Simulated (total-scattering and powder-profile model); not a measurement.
# Reading crystallite size from peak widths: Rb₃BiBr₆

Rb₃BiBr₆, cubic, space group Fm3̄m (No. 225), a = 12.244 Å (computed by DFT). The lines were simulated for Co Kα₁ and Kα₂ radiation with everything equal but the crystallites: large ones, ones of 100 nm and 12 nm, and ones with a microstrain of 0.2 %. The left panel shows the shape that the simulation gives one line, without its neighbours; the right one shows the widths of all lines. All widths are those of the Kα₁ line alone; the Kα₂ line beside it widens the peak that is measured.

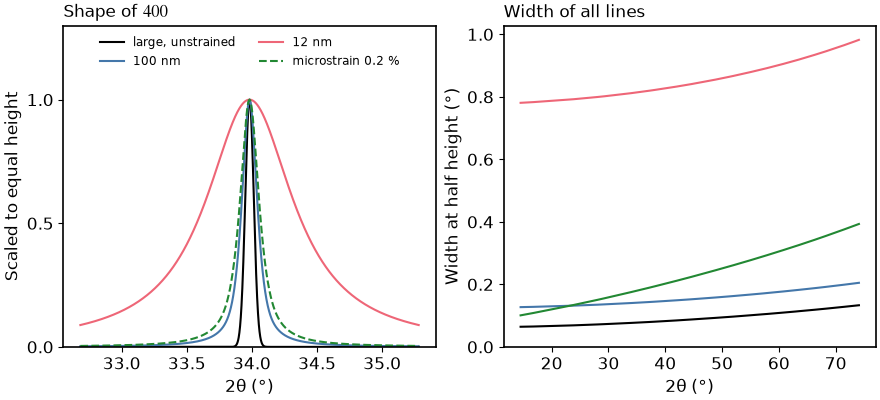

(400) at 34.0° is 0.077° wide for large, unstrained crystallites, which is the instrument's share, and 0.812° for crystallites of 12 nm. Scherrer's formula D = 0.9λ/(β cos θ), with the difference of 0.735° as β, gives 13.1 nm against the 12 nm put in; the two widths don't simply add, since the instrument's part is Gaussian and that of the size Lorentzian. Microstrain, a spread of the lattice constants, broadens lines by 4ε tan θ and so acts most at high angles (0.101° to 0.393° wide over this range at 0.2 %), while the size broadens them by 1/cos θ, nearly evenly at low angles. That difference tells the two apart. The structure is taken as given: this run doesn't tell whether it is the form that the compound takes at room conditions.
